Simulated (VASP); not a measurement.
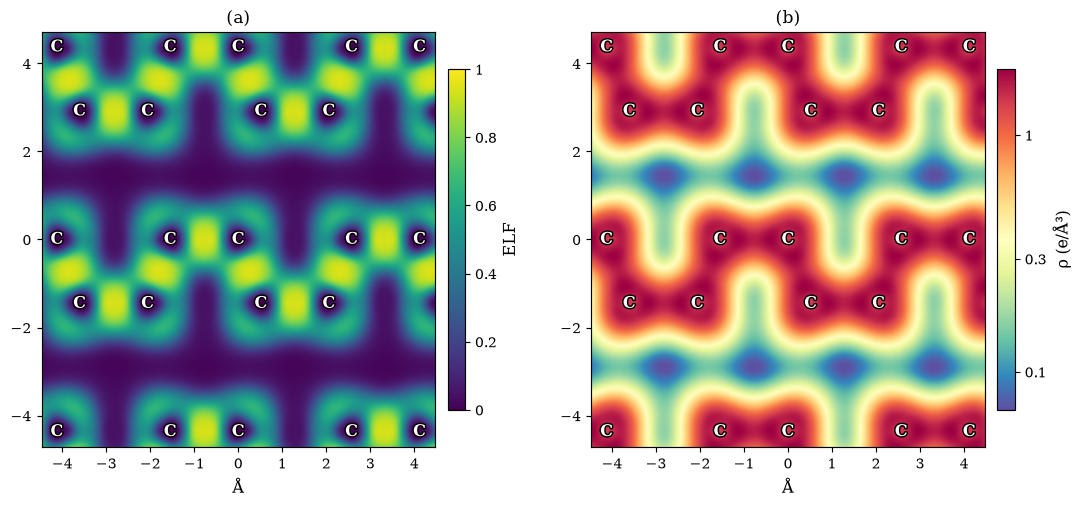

Figure. C. (a) electron localisation function; (b) valence charge density (pseudo) on the (110) plane of the conventional cell.

Space group P6₃/mmc; computed pressure about 4 GPa in this cell.

Level of theory: Kohn-Sham DFT of a periodic cell, PBE, VASP PAW PBE potentials, recommended (VASP 6.6.1).

Describe what can be read from this map.

The plane passes through C nuclei. C–C (1.54 Å): the density is about 1.6 e/Å³ at the midpoint; the ELF peaks at about 0.95 between the atoms; a covalent bond. Between the atoms the lowest density in this plane is 0.07 e/Å³.

Does the calculation give a band gap?

It is gapped, with a Kohn–Sham gap of 3.4 eV on the k-point mesh (the band edges may lie off the mesh, which would make the gap smaller).

Timing: the PBE single point behind this (4 atoms in its input) took 9.1 s (wall time) on one MPI rank of AMD EPYC 9R45 (Zen 5). Command: `mpirun -np 1 vasp_std > vasp.out`. The host was shared with other jobs, which can slow a run.
